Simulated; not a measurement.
# SnPbSe2 (R-3m): bands and what follows from them

What do the bands of SnPbSe2 (R-3m) imply? The runs give effective masses.

Computed with an electronic-structure code (DFT PBEsol with spin–orbit coupling, plane waves, PAW, unless a step's input says otherwise).

1 further run of the same task is left out (set aside as unsound or not needed).

## (1) Starting point

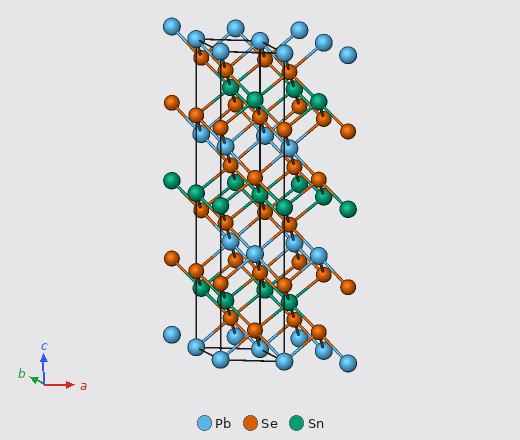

Start, viewed slightly off an axis; lead blue, selenium orange, tin teal. 2×2×1 cells are drawn. Atoms on the faces are drawn again on the opposite ones. The cell drawn here is the conventional one.

As a file:

```
Pb Se Sn
1.0
     2.15731    1.24552    7.04472
    -2.15731    1.24552    7.04472
     0.00000   -2.49105    7.04472
Pb Se Sn
1 2 1
Direct
  0.00000 0.00000 0.00000
  0.75256 0.75256 0.75256
  0.24744 0.24744 0.24744
  0.50000 0.50000 0.50000
```

The cell is the database one, not relaxed. At PBEsol, without spin–orbit coupling, an earlier run found -1.86 GPa for this cell of 28.394 Å³/atom (10×10×10 mesh), gap on the mesh 0.16 eV.

## (2) Spin-orbit coupling: bands, spin texture

The input, input.yaml:

```yaml
crystal:
  lattice:
    - [2.1573117076, 1.2455244952, 7.0447185195]
    - [-2.1573117076, 1.2455244952, 7.0447185195]
    - [0.0, -2.4910489902, 7.0447185195]
  atoms:
    - { symbol: Pb, position: [0.0, 0.0, 0.0] }
    - { symbol: Se, position: [0.7525598, 0.7525598, 0.7525598] }
    - { symbol: Se, position: [0.2474402, 0.2474402, 0.2474402] }
    - { symbol: Sn, position: [0.5, 0.5, 0.5] }
basis:
  ecutwfc: 420
  ecutrho_ratio: 4
kpoints:
  mp_grid: { grid: [8, 8, 8] }
  band_path:
    path:
      - [[0.0, 0.0, 0.0], [0.5, 0.5, 0.5], [0.8124939, 0.1875061, 0.5]]
      - [[0.5, -0.1875061, 0.1875061], [0.5, 0.0, 0.0], [0.0, 0.0, 0.0], [0.34375305, -0.34375305, 0.0]]
      - [[0.65624695, 0.0, 0.34375305], [0.5, 0.0, 0.5], [0.0, 0.0, 0.0]]
    npoints: 10
hamiltonian:
  xc: pbesol
scf:
  occupations: { method: gaussian, width: 0.05 }
output:
  forces: true
  stress: true
  eigenvalues: true
  populations: true
  eigenstates:
    nscf_kmesh: { grid: [12, 12, 12] }
    de_dk: true
    e_range: [-2.5, 2.658038505095]
  write_density: true
  write_potential: true
  elf: true
  volumetric_format: npy
magnetization:
  noncollinear: true
  spin_orbit: true
```

On the command line:

```console
$ dft run input.yaml --threads 8 --pin off --max-ram 15360MiB --backend cpu --events-out ev --progress --plain --runs-dir out
```

The program printed:

```text
Warning: RAYON_NUM_THREADS=8 ignored (pool sized by the plan → 8); use --threads N
basis.fft_grid_basis auto: the FFT boxes are laid along the combinations [[1, -1, 0], [0, 1, 0], [0, -1, 1]] of the cell's own vectors, 4.315, 7.472 and 4.315 Å long. The dense box has 30×50×30 points. Along the cell's own vectors, as sized, it would have 50×50×50, 2.78 times as many. Of the 12 symmetry operations that the crystal satisfies within crystal.symmetry.tolerance (time reversal apart; of a slab, those that keep its plane) the dense box along the cell's own vectors carries 12, and the one as laid loses 8 of those. basis.fft_grid_basis: typed keeps the cell's own vectors: state it where this run's energies or levels are differenced outside the engine with another run's, or held beside a run that keeps those vectors. Those combinations have planes normal to reciprocal vector 3, as the cell's own vectors have. Each planar average written beside output.write_density, output.write_potential has a row for each plane of the box: 30. The volumetric files lie along those combinations, not along the cell's own vectors: a cube or XSF file states them, and fields.json those of NumPy files.
Engine: dft, aarch64-unknown-linux-gnu
Pseudopotentials: kind: paw_fr
Pseudopotential: Pb, paw_fr, valence charge 14, recommended cutoff 420 eV (normal), Pb.paw#standard-fr
Pseudopotential: Se, paw_fr, valence charge 16, recommended cutoff 420 eV (normal), Se.paw#standard-fr
Pseudopotential: Sn, paw_fr, valence charge 14, recommended cutoff 420 eV (normal), Sn.paw#standard-fr
Functional definition: PBEsol
  exchange = pbesol_x
  correlation = pbesol_c
non-collinear run that drives no moment, with spin-orbit: no starting moment large enough to seed its density (crystal.atoms[].spin), no starting occupations that ask for one, no magnetisation constraint and no magnetic field, so the semilocal B_xc is pinned to zero
Crystal: 4 atoms, lattice volume = 113.574 Å³
Basis set: ecut = 420 eV, 2171 PW (Γ), FFT grids on a1−a2, a2, −a2+a3, exchange–correlation on 60×100×60 points (8 copies of the dense FFT grid, shifted against one another)
Bands: 72, of which v1, the nominal top of the filled ones, is band 60 counted from 1 (59 counted from 0)
Symmetry: 12 space group operations + 12 with time reversal
Magnetic group: BNS 166.98 (UNI 1328), of the structure as read, at distance tolerance 4.8e-5 Å
k-points: 65 of 512
Projection manifold: j_resolved (fully-relativistic pseudo-atomic orbitals)
Non-local potential: Pb, projectors of the file, l = 0: 2, l = 1: 4, l = 2: 4, l = 3: 4
Non-local potential: Se, projectors of the file, l = 0: 2, l = 1: 4, l = 2: 6, l = 3: 2
Non-local potential: Sn, projectors of the file, l = 0: 2, l = 1: 4, l = 2: 4, l = 3: 4
PAW form: soft (Blöchl's): semilocal exchange-correlation on the pseudo side does not see the compensation charge
PAW frozen core: Pb, regenerated for the run's functional, and the local potential with it (the file was generated under x = pbe(κ = 0.804, μ = 0.2195149727645171), c = pbe(β = 0.06672455060314922))
PAW frozen core: Se, regenerated for the run's functional, and the local potential with it (the file was generated under x = pbe(κ = 0.804, μ = 0.2195149727645171), c = pbe(β = 0.06672455060314922))
PAW frozen core: Sn, regenerated for the run's functional, and the local potential with it (the file was generated under x = pbe(κ = 0.804, μ = 0.2195149727645171), c = pbe(β = 0.06672455060314922))
PAW one-centre angular grid: Pb, 590 points (default); XC on 96 Gauss nodes
PAW one-centre angular grid: Se, 590 points (default); XC on 96 Gauss nodes
PAW one-centre angular grid: Sn, 590 points (default); XC on 64 Gauss nodes
Initial density: superposition of atomic densities (chi_scale 0.1, normalization cell, long waves kept (reshape's long-wave potential 0.12 eV rms))
Initial wavefunctions: pseudopotential atomic-orbital guess
Functional: x = pbesol(κ = 0.804, μ = 0.12345679012345678), c = pbesol(β = 0.046)
SCF iter   1: F=—  HF=-28595.570285 eV  |F-HF|=—  |Δ(HF+E_count)|=         —  Δρ=2.26e-2  dr2=2.11e0  dr2_m=0.00e0 (ungated)  ethr=3.10e-3  |M|=0.00e0 ∫|m|=0.00e0 μB  |m|>n=0.0e0 m-floor=0.0e0 τ_xc=0.0e0  β_m=0.30  ⟨swp⟩=8.0  Hψ=10912  notcnv=0  defer=14
preconditioner: auto → Resta (q_TF=auto, 2.453 Å⁻¹)  ε∞=3.6  [insulator: Δε(μ)=0.319 eV  Ē_g=11.948 eV  σ=0.050 eV  W_gap=1.00  n_scr=28 (ndim 8)  ℏωp=19.1 eV  f_vac=0.000  D(μ)=0.00/eV (n_scr^D=0)  ε∞_Penn≈3.6]
spin=Noncollinear: Resta preconditioning applied to the charge; magnetization (m_x, m_y, m_z) channels mix plain (no charge-response kernel on spin).
SCF iter   2: F=—  HF=-28595.209240 eV  |F-HF|=—  |Δ(HF+E_count)|=   3.61e-1  Δρ=1.48e-2  dr2=6.32e-1  dr2_m=0.00e0 (ungated)  ethr=3.10e-3  |M|=0.00e0 ∫|m|=0.00e0 μB  |m|>n=0.0e0 m-floor=0.0e0 τ_xc=0.0e0  β_m=0.48  ⟨swp⟩=2.1  Hψ=2931  notcnv=0  defer=390
SCF iter   3: F=—  HF=-28595.061398 eV  |F-HF|=—  |Δ(HF+E_count)|=   1.48e-1  Δρ=4.92e-3  dr2=2.57e-2  dr2_m=0.00e0 (ungated)  ethr=1.05e-3  |M|=0.00e0 ∫|m|=0.00e0 μB  |m|>n=0.0e0 m-floor=0.0e0 τ_xc=0.0e0  β_m=0.72  ⟨swp⟩=3.4  Hψ=2884  notcnv=0  defer=390
SCF iter   4: F=—  HF=-28595.058689 eV  |F-HF|=—  |Δ(HF+E_count)|=   2.71e-3  Δρ=1.17e-3  dr2=2.51e-3  dr2_m=0.00e0 (ungated)  ethr=4.28e-5  |M|=0.00e0 ∫|m|=0.00e0 μB  |m|>n=0.0e0 m-floor=0.0e0 τ_xc=0.0e0  β_m=0.65  ⟨swp⟩=2.2  Hψ=3697  notcnv=0  defer=414
SCF iter   5: F=—  HF=-28595.058313 eV  |F-HF|=—  |Δ(HF+E_count)|=   3.76e-4  Δρ=4.21e-4  dr2=2.18e-4  dr2_m=0.00e0 (ungated)  ethr=4.18e-6  |M|=0.00e0 ∫|m|=0.00e0 μB  |m|>n=0.0e0 m-floor=0.0e0 τ_xc=0.0e0  β_m=0.83  ⟨swp⟩=2.0  Hψ=4082  notcnv=0  defer=414
SCF iter   6: F=—  HF=-28595.058411 eV  |F-HF|=—  |Δ(HF+E_count)|=   9.79e-5  Δρ=1.27e-4  dr2=2.14e-5  dr2_m=0.00e0 (ungated)  ethr=3.64e-7  |M|=0.00e0 ∫|m|=0.00e0 μB  |m|>n=0.0e0 m-floor=0.0e0 τ_xc=0.0e0  β_m=0.77  ⟨swp⟩=2.0  Hψ=4083  notcnv=0  defer=414
SCF iter   7: F=—  HF=-28595.058409 eV  |F-HF|=—  |Δ(HF+E_count)|=   1.62e-6  Δρ=4.78e-5  dr2=3.37e-6  dr2_m=0.00e0 (ungated)  ethr=3.57e-8  |M|=0.00e0 ∫|m|=0.00e0 μB  |m|>n=0.0e0 m-floor=0.0e0 τ_xc=0.0e0  β_m=0.88  ⟨swp⟩=2.0  Hψ=4083  notcnv=0  defer=414
SCF iter   8: F=—  HF=-28595.058356 eV  |F-HF|=—  |Δ(HF+E_count)|=   5.27e-5  Δρ=1.08e-5  dr2=1.42e-7  dr2_m=0.00e0 (ungated)  ethr=5.62e-9  |M|=0.00e0 ∫|m|=0.00e0 μB  |m|>n=0.0e0 m-floor=0.0e0 τ_xc=0.0e0  β_m=0.94  ⟨swp⟩=2.0  Hψ=2704  notcnv=0  defer=414
SCF iter   9: F=—  HF=-28595.058356 eV  |F-HF|=—  |Δ(HF+E_count)|=   1.32e-7  Δρ=1.80e-6  dr2=2.96e-9  dr2_m=0.00e0 (ungated)  ethr=2.37e-10  |M|=0.00e0 ∫|m|=0.00e0 μB  |m|>n=0.0e0 m-floor=0.0e0 τ_xc=0.0e0  β_m=0.94  ⟨swp⟩=2.0  Hψ=3433  notcnv=0  defer=414
SCF iter  10: F=—  HF=-28595.058356 eV  |F-HF|=—  |Δ(HF+E_count)|=   2.04e-9  Δρ=3.48e-7  dr2=9.08e-11  dr2_m=0.00e0 (ungated)  ethr=4.94e-12  |M|=0.00e0 ∫|m|=0.00e0 μB  |m|>n=0.0e0 m-floor=0.0e0 τ_xc=0.0e0  β_m=0.94  ⟨swp⟩=2.0  Hψ=4082  notcnv=0  defer=414
SCF iter  11: F=—  HF=-28595.058356 eV  |F-HF|=—  |Δ(HF+E_count)|=  8.00e-11  Δρ=7.42e-8  dr2=1.08e-11  dr2_m=0.00e0 (ungated)  ethr=1.00e-12  |M|=0.00e0 ∫|m|=0.00e0 μB  |m|>n=0.0e0 m-floor=0.0e0 τ_xc=0.0e0  β_m=0.95  ⟨swp⟩=13.2  Hψ=13689  notcnv=0
SCF iter  12: F=-28595.058356 eV  HF=-28595.058356 eV  |F-HF|=1.46e-11  |Δ(HF+E_count)|=    0.00e0  Δρ=2.20e-8  dr2=9.80e-13  dr2_m=0.00e0 (ungated)  ethr=1.00e-12  |M|=0.00e0 ∫|m|=0.00e0 μB  |m|>n=0.0e0 m-floor=0.0e0 τ_xc=0.0e0  ⟨swp⟩=5.1  Hψ=8967  notcnv=0
SCF 1 converged in 12 iterations: F = -28595.058356 eV  dr2 = 9.80e-13
NSCF: frozen V_eff on 73 k-points
NSCF: frozen V_eff on 189 k-points
SCF converged after 12 iterations
Magnetization: |M| = 0.0000 μB,  M = (+0.0000, +0.0000, +0.0000) μB
Absolute magnetization: 0.0000 μB (∫|m|)
  site 0: m = (+0.0000, +0.0000, +0.0000) μB, |m| = 0.0000 μB  (R = 1.27 Å)
  site 1: m = (+0.0000, +0.0000, +0.0000) μB, |m| = 0.0000 μB  (R = 1.25 Å)
  site 2: m = (+0.0000, +0.0000, +0.0000) μB, |m| = 0.0000 μB  (R = 1.25 Å)
  site 3: m = (+0.0000, +0.0000, +0.0000) μB, |m| = 0.0000 μB  (R = 1.25 Å)
Free energy (F): -28595.058356 eV
Harris-Foulkes:  -28595.058356 eV  (|F-HF|=1.46e-11)
Internal energy: -28595.058356 eV  (E = F + TS)
E sigma→0 (E₀):  -28595.058356 eV
Fermi energy:    8.713753 eV
--- Per-component energies (eV) ---
  E_band       = -922.001098
  E_kinetic    = 709.221097
  E_local      = -6914.934622  (includes V_loc(G=0)·N_el)
  E_nonlocal   = -862.871330
  E_hartree    = 3409.806594
  E_xc         = -805.683213
  E_vxc        = -426.069247  (∫ρ·V_xc dr)
  E_paw        = -18092.887025  (= ΣΔE_a)
  E_vpaw       = -246.959033  (= ΣTr[D̂ρ^β])
  E_aug_tail   = -0.001164  (compensation charges beyond the density's cutoff)
  E_ewald      = -6040.095745
  E_core_change = 2.387051  (= ΣΔE_core)
  E_smearing   = -0.000000  (= −TS)
  E_closure    = -0.000000  (closes the sum)
  Σ components = -28595.058356   (vs F -28595.058356, Δ=0.00e0)
--- Forces (eV/Å), atoms counted from 1 ---
  atom   1  Pb    -0.00000000    -0.00000000     0.00000000
  atom   2  Se    -0.00000000     0.00000000     0.05761247
  atom   3  Se     0.00000000    -0.00000000    -0.05761247
  atom   4  Sn    -0.00000000     0.00000000    -0.00000000
  max |Σ_I F_I| component: 2.08e-17 eV/Å
--- Stress (GPa, compression-positive) ---
       -2.167363       0.000000       0.000000
        0.000000      -2.167363       0.000000
        0.000000       0.000000      -2.091498
  P = ⅓ Tr σ = -2.1421 GPa (-21.421 kbar)
--- Band table (eV; the first three rows and the last of 65) ---
  k-point 0: bands = ["-39.3902", "-39.3902", "-39.3902", "-39.3902", "-39.3896", "-39.3896", "-39.3896", "-39.3896", "-38.4959", "-38.4959", "-38.4959", "-38.4959", "-38.4956", "-38.4956", "-38.4956", "-38.4956", "-38.4946", "-38.4946", "-38.4945", "-38.4945", "-13.3727", "-13.3727", "-13.3721", "-13.3721", "-12.3349", "-12.3349", "-12.3301", "-12.3301", "-12.3294", "-12.3294", "-9.5359", "-9.5359", "-9.5253", "-9.5253", "-6.9743", "-6.9743", "-6.9518", "-6.9518", "-6.9491", "-6.9491", "-4.9876", "-4.9876", "-4.0351", "-4.0351", "0.2196", "0.2196", "3.0545", "3.0545", "6.2726", "6.2726", "6.8195", "6.8195", "6.8315", "6.8315", "6.8421", "6.8421", "7.0842", "7.0842", "8.5215", "8.5215", "8.9031", "8.9031", "9.7906", "9.7906", "10.4510", "10.4510", "12.0191", "12.0191", "13.5968", "13.5968", "13.6269", "13.6269"]
  k-point 1: bands = ["-39.3902", "-39.3902", "-39.3902", "-39.3902", "-39.3896", "-39.3896", "-39.3896", "-39.3896", "-38.4959", "-38.4959", "-38.4959", "-38.4959", "-38.4957", "-38.4957", "-38.4956", "-38.4956", "-38.4946", "-38.4946", "-38.4945", "-38.4945", "-13.3726", "-13.3726", "-13.3721", "-13.3721", "-12.3348", "-12.3348", "-12.3307", "-12.3307", "-12.3286", "-12.3286", "-9.5354", "-9.5354", "-9.5261", "-9.5261", "-6.9762", "-6.9762", "-6.9563", "-6.9563", "-6.9474", "-6.9474", "-4.8865", "-4.8865", "-3.9774", "-3.9774", "0.3345", "0.3345", "2.6836", "2.6836", "5.8976", "5.8976", "6.3154", "6.3154", "6.6832", "6.6832", "6.7698", "6.7698", "7.2011", "7.2011", "7.9704", "7.9704", "9.4295", "9.4295", "10.4247", "10.4247", "11.3390", "11.3390", "11.5876", "11.5876", "12.7178", "12.7178", "13.2205", "13.2205"]
  k-point 2: bands = ["-39.3902", "-39.3902", "-39.3902", "-39.3902", "-39.3896", "-39.3896", "-39.3896", "-39.3896", "-38.4959", "-38.4959", "-38.4959", "-38.4959", "-38.4956", "-38.4956", "-38.4956", "-38.4956", "-38.4945", "-38.4945", "-38.4945", "-38.4945", "-13.3731", "-13.3731", "-13.3711", "-13.3711", "-12.3358", "-12.3358", "-12.3315", "-12.3315", "-12.3263", "-12.3263", "-9.5351", "-9.5351", "-9.5270", "-9.5270", "-6.9902", "-6.9902", "-6.9593", "-6.9593", "-6.9415", "-6.9415", "-4.6028", "-4.6028", "-3.8482", "-3.8482", "0.5647", "0.5647", "2.0515", "2.0515", "4.6025", "4.6025", "6.1106", "6.1106", "6.2649", "6.2649", "6.5067", "6.5067", "7.0536", "7.0536", "7.9375", "7.9375", "9.9259", "9.9259", "10.5998", "10.5998", "11.3035", "11.3035", "12.0365", "12.0365", "12.7330", "12.7330", "13.1854", "13.1854"]
  k-point 64: bands = ["-39.3902", "-39.3902", "-39.3902", "-39.3902", "-39.3896", "-39.3896", "-39.3896", "-39.3896", "-38.4959", "-38.4959", "-38.4959", "-38.4959", "-38.4956", "-38.4956", "-38.4956", "-38.4956", "-38.4945", "-38.4945", "-38.4945", "-38.4945", "-13.3727", "-13.3727", "-13.3721", "-13.3721", "-12.3349", "-12.3349", "-12.3301", "-12.3301", "-12.3294", "-12.3294", "-9.5360", "-9.5360", "-9.5253", "-9.5253", "-6.9742", "-6.9742", "-6.9518", "-6.9518", "-6.9488", "-6.9488", "-4.5825", "-4.5825", "-4.5783", "-4.5783", "1.0020", "1.0020", "2.1147", "2.1147", "6.5039", "6.5039", "6.6206", "6.6206", "6.9163", "6.9163", "6.9184", "6.9184", "7.6242", "7.6242", "7.6662", "7.6662", "10.1489", "10.1489", "10.3596", "10.3596", "11.0588", "11.0588", "11.3728", "11.3728", "11.5411", "11.5411", "11.9771", "11.9771"]
--- Löwdin populations: 4 sites ---
  site symbol       q [e]
     0     Pb     13.6460
     1     Se     16.3092
     2     Se     16.3092
     3     Sn     13.6257
  spilling = 0.001830 (of n_electrons = 60.000000)
--- Fermi surface from the table of eigenstates not read: on its mesh, or on one of the eight of every second point, the electrons fill whole bands (an insulator's do; a metal wants a denser output.eigenstates.nscf_kmesh) ---
```

Wall time 91 s (8 threads of Arm Neoverse V2, shared host); peak memory 2.5 GiB.

This gives: volume 28.394 Å³/atom, pressure -2.14 GPa, gap on the mesh 0.38 eV.

Band energies at the corners of the path (eV from the valence-band top), the four nearest on each side:

```csv
point,filled,empty
Γ,-1.45 -1.45 -0.02 -0.02,0.36 0.36 1.25 1.25
T,-0.91 -0.91 -0.87 -0.87,1.61 1.61 1.82 1.82
H2,-1.65 -1.65 -1.20 -1.20,1.92 1.92 2.39 2.39
H0,-1.65 -1.65 -1.20 -1.20,1.92 1.92 2.39 2.39
L,-2.17 -2.17 -1.83 -1.83,2.50 2.50 2.79 2.79
S0,-1.91 -1.91 -0.65 -0.65,1.33 1.33 2.67 2.67
S2,-1.91 -1.91 -0.65 -0.65,1.33 1.33 2.67 2.67
F,-1.44 -1.44 -0.03 -0.03,0.39 0.39 1.28 1.28
```

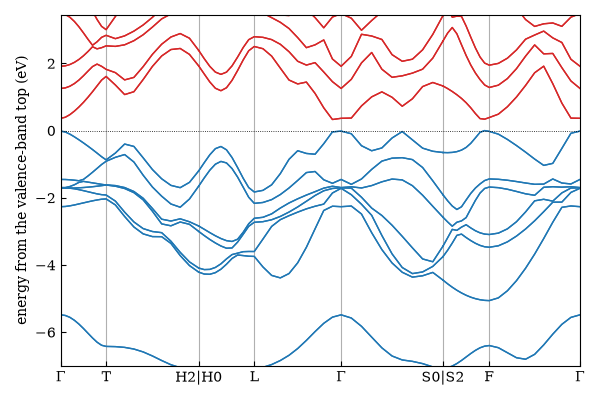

Bands along the path; filled bands blue, empty bands red. Levels are joined in order of energy over 10 intervals a leg, so crossings can look like kinks. Deeper bands lie below the window.

The maps below are laid out on this run's own conventional cell (a, b, c = 4.315, 4.315, 21.134 Å).

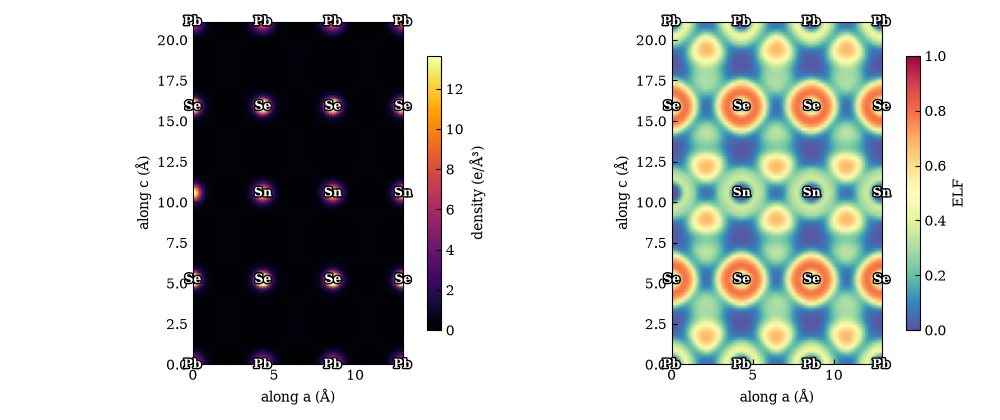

Density (left) and ELF (right) in a lattice plane of the grid's cell (edges 4.31 and 21.13 Å, at 0.000 of the third edge), which holds Pb and Se and Sn. Only atoms in the plane are labelled; the density scale stops at 13.64 e/Å³. Both are smooth fields of the valence electrons: close to the nuclei they are not physical.

The highest ELF values outside the cores: 0.80 in the shell around Se, 0.9 Å from Se.

[end of part 1 of 2]
